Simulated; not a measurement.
## Geometry relaxation, with input and output: Zn4CoO4 (part 1 of 4)

Zn4CoO4 (slab, 9 atoms in the cell), computed with DFT PBEsol, scalar-relativistic, plane waves, PAW, spin-polarised.

The structure derives from an entry of the Crystallography Open Database. The input holds or restrains some coordinates. Forces given for the steps count only the free coordinates. It belongs to a series of runs on one base structure; here: Co put at a top Zn site. Figures and captions count atoms from 1; the log counts them from 0 in places.

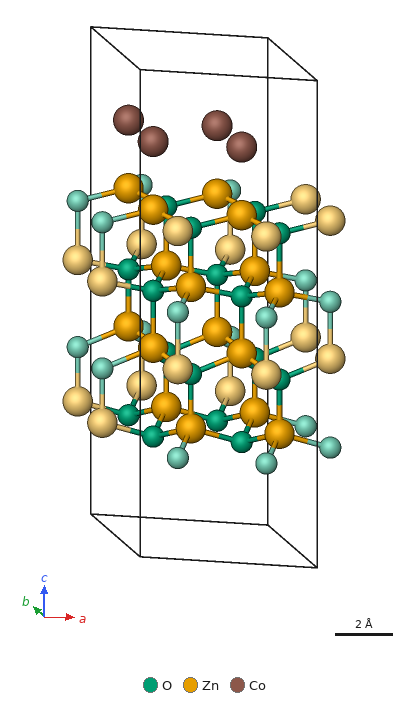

Fig. 1: The starting structure (ball-and-stick view of the 2 × 2 repeat of the cell, with the vacuum cut short, seen slightly off an axis; neighbours outside the cell are drawn fainter). An atom can appear more than once, as a periodic image.

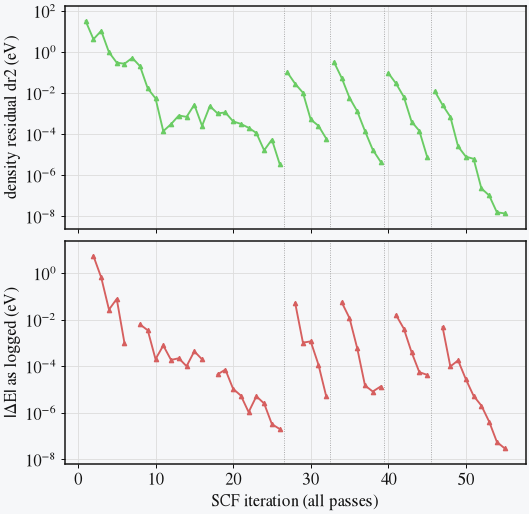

Fig. 2: Convergence of the self-consistent field: density residual dr2 and size of the energy change against the SCF iteration. The dotted lines part the SCF passes of the relaxation: geometry steps, rejected trials and re-solves on a re-selected basis. The 5 passes take 6 to 26 iterations each, 55 in all.

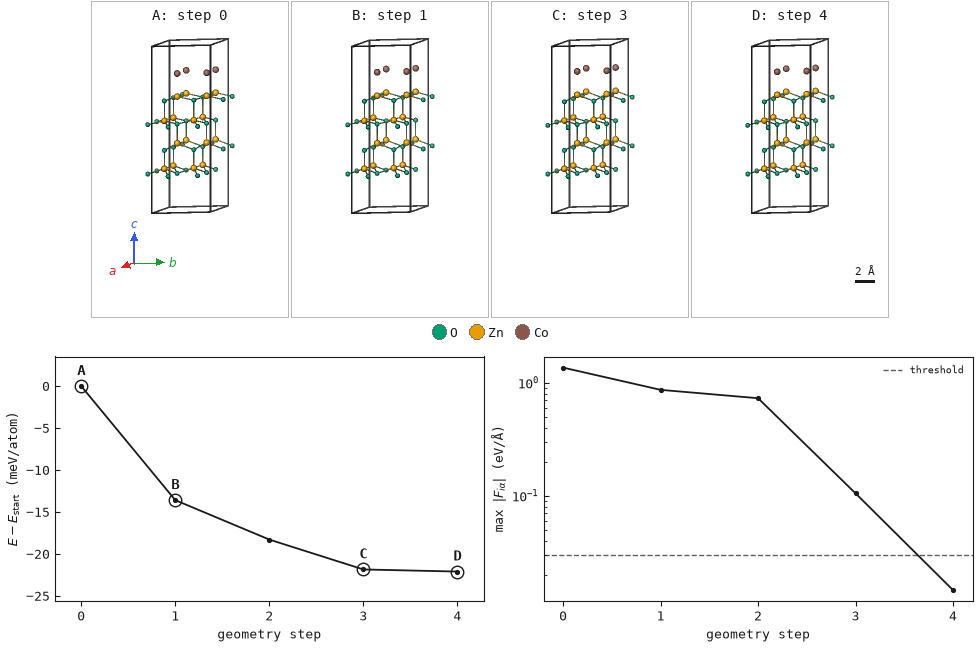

Fig. 3: Frames of the restrained relaxation (ball-and-stick view of the 2 × 2 repeat of the cell, with the vacuum cut short, with bonded neighbours outside it, seen slightly off an axis) above the curves, on which the letters mark them (the first geometry is step 0 here and step 1 in the log).

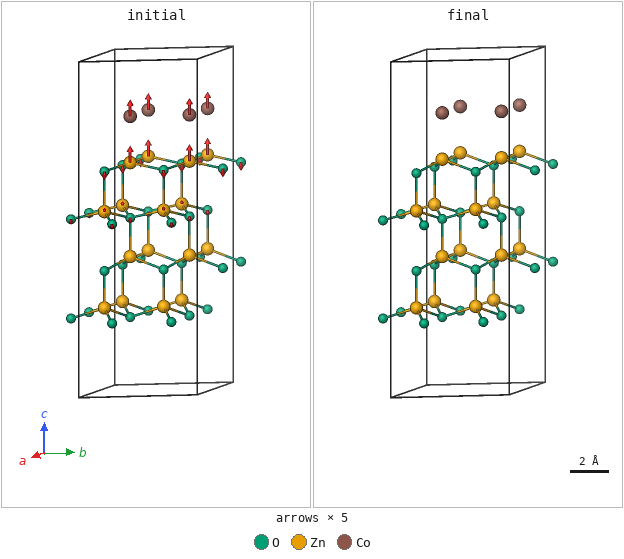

Fig. 4: Before (left) and after (right) the restrained relaxation, at one scale (ball-and-stick view of the 2 × 2 repeat of the cell, with the vacuum cut short, with bonded neighbours outside it, seen slightly off an axis). The red arrows give the displacements, magnified 5 times. The energy falls by 22.1 meV per atom in 4 geometry steps. Largest force component: 1.4 eV/Å at the start, 0.015 eV/Å at the end. The largest moves, 0.18 Å, are those of Zn8 and Co9. Largest moves by element: Zn 0.18 Å, Co 0.18 Å, O 0.09 Å. The cell stays as it was. Among the contacts that change: Zn6–O7 2.151 → 2.014 Å, O7–Zn8 1.895 → 1.963 Å, Zn4–O5 2.074 → 2.014 Å, O5–Zn6 1.923 → 1.951 Å. Among the angles that change: Zn6–O7–Zn8 100.2° → 108.2°, Zn8–O7–Zn8 117.0° → 110.8°, O7–Zn8–O7 117.0° → 110.8°. (Atoms are counted from 1 in the order of the input.)

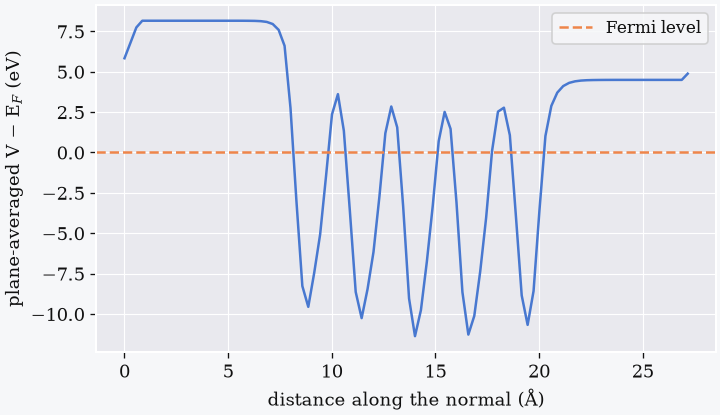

Fig. 5: Plane average of the electrostatic potential energy of an electron across the cell, from the Fermi level. The vacuum level lies 4.49 eV above the Fermi level on the upper side and 8.16 eV on the lower.

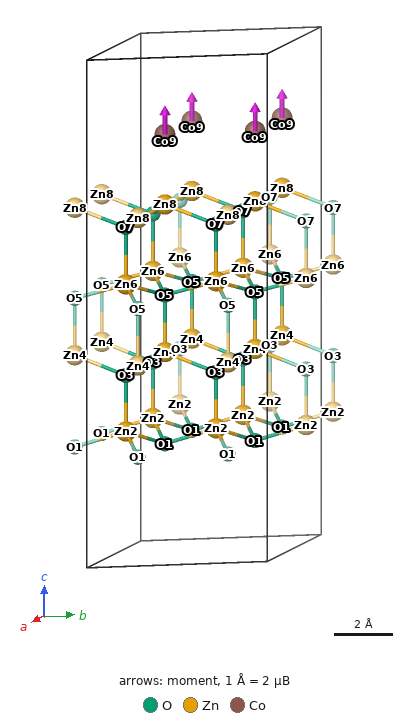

Fig. 6: Magnetic moments of the sites as pink arrows (ball-and-stick view of the 2 × 2 repeat of the cell, with the vacuum cut short, seen slightly off an axis; neighbours outside the cell are drawn fainter; atoms are numbered from 1 in the order of the input); small moments hardly show. The run is collinear, so the axis drawn is arbitrary. Site moments: Co9 (2.05 μB); O1 (−0.14 μB). They are counted near the atoms and needn't add up to the moment of the cell.

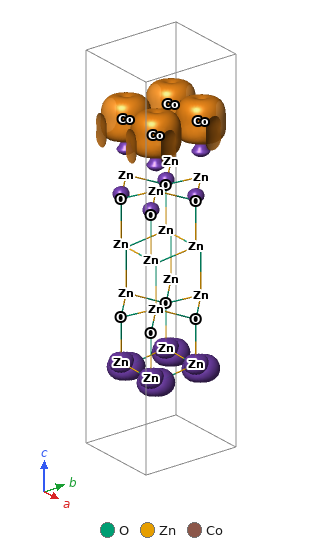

Fig. 7: Isosurfaces of the magnetisation density (up minus down) at +0.02 (orange) and −0.02 e/Å³ (purple), seen at an oblique angle. Sticks mark near contacts. The spin density sits on Co: +2.0 μB in one cell of 9 atoms: a single local moment. The cell of the calculation (9 atoms) carries 1.8 μB net. In a PAW calculation such maps are meaningful between the atoms, not at the nuclei.

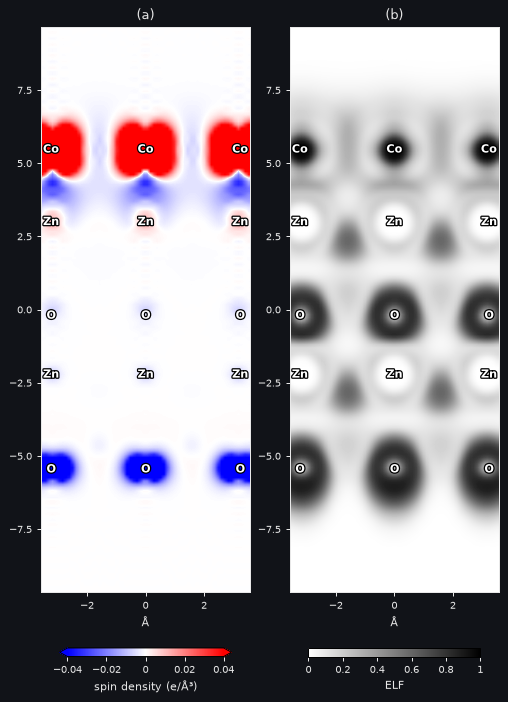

Fig. 8: (a) magnetisation density (up minus down); (b) ELF on the (100) plane of the calculation cell, a cut from vacuum to vacuum. Atoms in the plane: O, Zn and Co. Zn–Co (2.48 Å): the ELF is about 0.35 at the midpoint (no localised pair between them). Zn–O (2.01 Å): the ELF is about 0.25 at the midpoint; a polar contact without a shared pair, in a metal. The strong features right at Co lie inside the PAW spheres (semicore, d or f shells) and say nothing about bonding. The spin density sits on Co: +2.0 μB in one cell of 9 atoms: a single local moment. The cell of the calculation (9 atoms) carries 1.8 μB net.

The input and output of the run follow.

**Input file**
```yaml
crystal:
  lattice:
    - [3.2300235105, 0.0, 0.0]
    - [-1.6150117552, 2.7972824149, 0.0]
    - [0.0, 0.0, 27.4527337104]
  atoms:
    - { symbol: O, position: [0.3333333333, 0.6666666667, 0.3096230812] }
    - { symbol: Zn, position: [0.6666666667, 0.3333333333, 0.3326185252] }
    - { symbol: O, position: [0.6666666667, 0.3333333333, 0.4045917158] }
    - { symbol: Zn, position: [0.3333333333, 0.6666666667, 0.4275871598] }
    - { symbol: O, position: [0.3333333333, 0.6666666667, 0.5031237856] }
    - { symbol: Zn, position: [0.6666666667, 0.3333333333, 0.5202518535] }
    - { symbol: O, position: [0.6666666667, 0.3333333333, 0.5986212453] }
    - { symbol: Zn, position: [0.3333333333, 0.6666666667, 0.6107911791] }
    - { symbol: Co, position: [0.3333333333, 0.6666666667, 0.7011282664], spin: 3.0 }
basis:
  ecutwfc: 420
kpoints:
  mp_grid: { grid: [9, 9, 1] }
hamiltonian:
  xc: pbesol
scf:
  occupations: { method: gaussian, width: 0.05 }
output:
  forces: true
  eigenvalues: true
  populations: true
  write_density: true
  write_potential: true
  elf: true
  volumetric_format: npy
magnetization:
  spin_polarized: true
relax:
  adjacent_minimum: "off"
  f_tol: 0.03
  max_steps: 70
  constraints: [{ sites: [0, 1, 2, 3] }]
efield:
  axis: 3
  dipole_correction: true
  ramp_width: 0.04
```

Launched with:
```bash
dft run input.yaml --threads 2 --pin off --max-ram 5120MiB --backend cpu --events-out ev --progress --plain --runs-dir out
```

**Output**
```
Engine: dft, aarch64-unknown-linux-gnu
Pseudopotentials: kind: paw
Pseudopotential: O, paw, valence charge 6, recommended cutoff 420 eV (normal), O.paw
Pseudopotential: Zn, paw, valence charge 12, recommended cutoff 420 eV (normal), Zn.paw
Pseudopotential: Co, paw, valence charge 17, recommended cutoff 420 eV (normal), Co.paw
Functional definition: PBEsol
  exchange = pbesol_x
  correlation = pbesol_c
Crystal: 9 atoms, lattice volume = 248.043 Å³
Basis set: ecut = 420 eV, 4939 PW (Γ), exchange–correlation on 48×48×384 points (8 copies of the dense FFT grid, shifted against one another)
Bands: 56, of which v1, the nominal top of the filled ones, is band 45 counted from 1 (44 counted from 0)
Symmetry: 6 space group operations
k-points: 12 of 81 (time reversal used)
Non-local potential: O, projectors of the file, l = 0: 2, l = 1: 2, l = 2: 1
Non-local potential: Zn, projectors of the file, l = 0: 2, l = 1: 2, l = 2: 3, l = 3: 1
Non-local potential: Co, projectors of the file, l = 0: 3, l = 1: 2, l = 2: 3, l = 3: 1
PAW form: soft (Blöchl's): semilocal exchange-correlation on the pseudo side does not see the compensation charge
PAW frozen core: O, regenerated for the run's functional, and the local potential with it (the file was generated under x = pbe(κ = 0.804, μ = 0.2195149727645171), c = pbe(β = 0.06672455060314922))
PAW frozen core: Zn, regenerated for the run's functional, and the local potential with it (the file was generated under x = pbe(κ = 0.804, μ = 0.2195149727645171), c = pbe(β = 0.06672455060314922))
PAW frozen core: Co, regenerated for the run's functional, and the local potential with it (the file was generated under x = pbe(κ = 0.804, μ = 0.2195149727645171), c = pbe(β = 0.06672455060314922))
PAW one-centre angular grid: O, 110 points (default); XC on 64 Gauss nodes
PAW one-centre angular grid: Zn, 590 points (default); XC on 64 Gauss nodes
PAW one-centre angular grid: Co, 590 points (default); XC on 64 Gauss nodes
Initial density: superposition of atomic densities (neutral atoms: chi_scale 0, normalization atom)
Starting moments: Σ|m| = 3 μB on 1 of 9 sites
Initial wavefunctions: pseudopotential atomic-orbital guess
Functional: x = pbesol(κ = 0.804, μ = 0.12345679012345678), c = pbesol(β = 0.046)
```

Timing: the PBEsol relaxation behind this (9 atoms in its input) took 2.6 min of wall time on 2 threads of Arm Neoverse V1, with a peak memory of 0.69 GiB. The host was shared, so the time is rough. The program was a development build.
